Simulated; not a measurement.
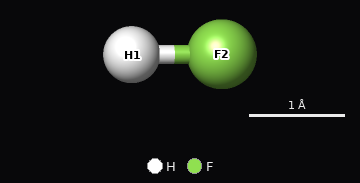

Fig. 1: The input geometry (ball-and-stick view, seen on its broad side; atoms are numbered from 1 in the order of the input). Bond lengths as drawn: F–H 0.96 Å.

**HF: geometry relaxation**

System: HF.
Method: RKS PBE0-D4/def2-TZVP.

Figures and captions count atoms from 1; the log counts them from 0 in places.

Input
```yaml
crystal:
  periodic: [false, false, false]
  atoms:
    - {symbol: H, position_ang: [0.781983, -0.390455, 2.129406]}
    - {symbol: F, position_ang: [-0.036276, -0.713409, 2.510103]}
basis:
  gaussian: {orbitals: def2-TZVP}
hamiltonian: {xc: pbe0, dispersion: d4}
relax: {f_tol: 0.005, max_steps: 200}
```

Command:
```bash
dft run in.yaml --threads 4 --pin off --events-out ev --progress --plain --max-ram 9574MiB
```

What the program printed
```
Functional definition: PBE0
  name "PBE0"
  cite "Adamo & Barone, J. Chem. Phys. 110, 6158 (1999) doi:10.1063/1.478522"
  cite "Perdew, Burke & Ernzerhof, Phys. Rev. Lett. 77, 3865 (1996) doi:10.1103/PhysRevLett.77.3865"
  parent pbe
  parameter a = 0.25
  parameter kappa = 0.804
  parameter beta = 0.06672455060314922
  exchange = (1 - a)*pbe_x(kappa = kappa, mu = beta*pi^2/3) + a*exact_x
  correlation = pbe_c(beta = beta)
200 factors; their error is unknown
mean field evaluation 1: about -2730.3712 eV, gradient 3.1e1 eV
mean field evaluation 2: about -2728.9522 eV, gradient 4.6e1 eV
mean field evaluation 4: about -2731.7481 eV, gradient 1.4e-1 eV
mean field evaluation 8: about -2731.7607 eV, gradient 1.3e-3 eV
mean field -2731.76068058 eV, -100.3903533573 hartree, gradient 7.3e-6 eV, S^2 0.000000; 0 other end points of the search recorded, 0 dependent functions left out
the calculation of the forces begins
reference -2731.76068954 eV, -100.3903536867 hartree; 5, 5 occupied and 32, 32 virtual orbitals, 200 factors
relax step   1: F+E_penalty+E_count = -2731.76220645 eV  Δ(F+E_penalty+E_count) = +0.000e0 eV  max|allowed force component| = 1.738e0 eV/Å  Δτ_max = 0.0000 Å  (21 SCF iters, accepted)
these checks for a lower state are left out or cut short: starts, cluster_reference, orbital_swaps, neighbouring_geometries, increment
200 factors; their error is unknown
mean field evaluation 16: about -2731.7994 eV, gradient 1.9e-1 eV
mean field -2731.79945492 eV, -100.3917782881 hartree, gradient 2.5e-5 eV, S^2 0.000000; 0 other end points of the search recorded, 0 dependent functions left out
the calculation of the forces begins
reference -2731.79946349 eV, -100.3917786029 hartree; 5, 5 occupied and 32, 32 virtual orbitals, 200 factors
relax step   2: F+E_penalty+E_count = -2731.80097106 eV  Δ(F+E_penalty+E_count) = -3.876e-2 eV  max|allowed force component| = 4.362e-1 eV/Å  Δτ_max = 0.0149 Å  (24 SCF iters, accepted)
these checks for a lower state are left out or cut short: starts, cluster_reference, orbital_swaps, neighbouring_geometries, increment
200 factors; their error is unknown
mean field -2731.80167506 eV, -100.3918598768 hartree, gradient 2.5e-5 eV, S^2 0.000000; 0 other end points of the search recorded, 0 dependent functions left out
the calculation of the forces begins
reference -2731.80168349 eV, -100.3918601864 hartree; 5, 5 occupied and 32, 32 virtual orbitals, 200 factors
relax step   3: F+E_penalty+E_count = -2731.80318806 eV  Δ(F+E_penalty+E_count) = -2.217e-3 eV  max|allowed force component| = 4.733e-2 eV/Å  Δτ_max = 0.0048 Å  (25 SCF iters, accepted)
these checks for a lower state are left out or cut short: starts, cluster_reference, orbital_swaps, neighbouring_geometries, increment
200 factors; their error is unknown
mean field evaluation 32: about -2731.8017 eV, gradient 1.9e-1 eV
mean field -2731.80168925 eV, -100.3918603982 hartree, gradient 2.5e-5 eV, S^2 0.000000; 0 other end points of the search recorded, 0 dependent functions left out
the calculation of the forces begins
reference -2731.80169769 eV, -100.3918607086 hartree; 5, 5 occupied and 32, 32 virtual orbitals, 200 factors
relax step   4: F+E_penalty+E_count = -2731.80320274 eV  Δ(F+E_penalty+E_count) = -1.468e-5 eV  max|allowed force component| = 3.047e-2 eV/Å  Δτ_max = 0.0007 Å  (25 SCF iters, accepted)
these checks for a lower state are left out or cut short: starts, cluster_reference, orbital_swaps, neighbouring_geometries, increment
200 factors; their error is unknown
mean field -2731.80169997 eV, -100.3918607921 hartree, gradient 2.5e-5 eV, S^2 0.000000; 0 other end points of the search recorded, 0 dependent functions left out
the calculation of the forces begins
reference -2731.80170840 eV, -100.3918611022 hartree; 5, 5 occupied and 32, 32 virtual orbitals, 200 factors
relax step   5: F+E_penalty+E_count = -2731.80321326 eV  Δ(F+E_penalty+E_count) = -1.053e-5 eV  max|allowed force component| = 4.344e-5 eV/Å  Δτ_max = 0.0003 Å  (25 SCF iters, accepted)
200 factors; their error is unknown
mean field evaluation 64: about -2731.8017 eV, gradient 6.9e-6 eV
```

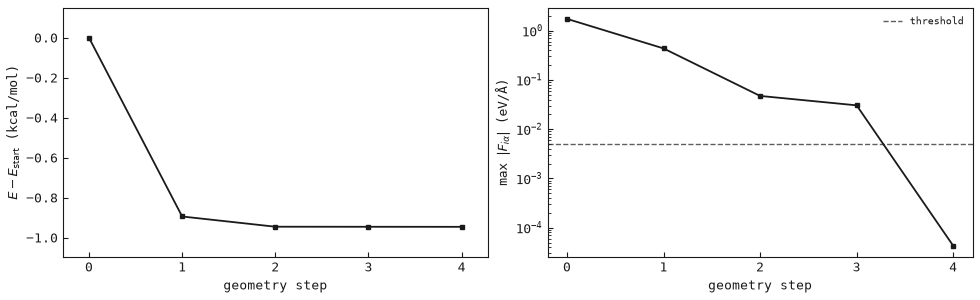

Fig. 2: Progress of the relaxation, step by step (the first geometry is step 0 here and step 1 in the log).

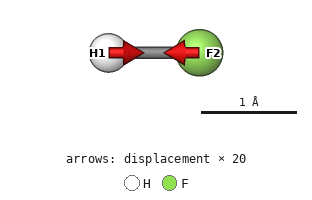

Fig. 3: The starting structure with the displacements as red arrows, magnified 20 times (ball-and-stick view, seen on its broad side). The two geometries are laid on each other by the best rigid fit. After 4 geometry steps the energy has fallen by 0.95 kcal/mol. The largest force component goes from 1.7 to under 0.0001 eV/Å. The largest moves after the best rigid fit, 0.019 Å, are those of H1 and F2. Largest moves by element: F 0.019 Å, H 0.019 Å. Distances before and after: H1–F2 0.959 → 0.920 Å. (Atoms are counted from 1 in the order of the input.)

```
mean field -2731.80169997 eV, -100.3918607921 hartree, gradient 2.5e-5 eV, S^2 0.000000; 1 other end points of the search recorded, 0 dependent functions left out
the calculation of the forces begins
reference -2731.80170840 eV, -100.3918611022 hartree; 5, 5 occupied and 32, 32 virtual orbitals, 200 factors
Total energy: -2731.80322170 eV, -100.3919167147 hartree
Atom 0 at     0.765561    -0.396937     2.137046 Å, force    -0.000043    -0.000017     0.000020 eV/Å
Atom 1 at    -0.019854    -0.706927     2.502463 Å, force     0.000043     0.000017    -0.000020 eV/Å
Dipole moment:     0.342169     0.135049    -0.159195 e Å
```

Trajectory as extended XYZ (Å, eV, eV/Å), 5 frames, from step=1 to step=5
```
2
Properties=species:S:1:pos:R:3:forces:R:3 step=1 energy=-2731.76221
H     0.7820   -0.3905    2.1294   -1.7378  -0.6859   0.8085
F    -0.0363   -0.7134    2.5101    1.7378   0.6859  -0.8085
2
Properties=species:S:1:pos:R:3:forces:R:3 step=2 energy=-2731.80097
H     0.7693   -0.3955    2.1353   -0.4362  -0.1722   0.2029
F    -0.0236   -0.7084    2.5042    0.4362   0.1722  -0.2029
2
Properties=species:S:1:pos:R:3:forces:R:3 step=3 energy=-2731.80319
H     0.7652   -0.3971    2.1372    0.0473   0.0187  -0.0220
F    -0.0195   -0.7068    2.5023   -0.0473  -0.0187   0.0220
2
Properties=species:S:1:pos:R:3:forces:R:3 step=4 energy=-2731.80320
H     0.7658   -0.3968    2.1369   -0.0305  -0.0120   0.0142
F    -0.0201   -0.7070    2.5026    0.0305   0.0120  -0.0142
2
Properties=species:S:1:pos:R:3:forces:R:3 step=5 energy=-2731.80321
H     0.7656   -0.3969    2.1370    0.0000   0.0000   0.0000
F    -0.0199   -0.7069    2.5025    0.0000   0.0000   0.0000
```

Results in brief

| quantity | value |
| --- | --- |
| outcome | converged |
| total energy | −2731.8032 eV |
| mean-field energy | −2731.8017 eV |
| dispersion energy | −0.0015 eV |
| SCF solution under orbital rotations | stable |
| largest force (length of the vector) at the end | under 0.001 eV/Å |
| dipole moment | 1.93 D |
| hardware | 4 threads of Intel Xeon @ 2.50GHz, 180 GiB of memory available, shared host |
| wall time | 1.2 s (CPU time 2.7 s) |
| peak memory | 0.53 GiB |
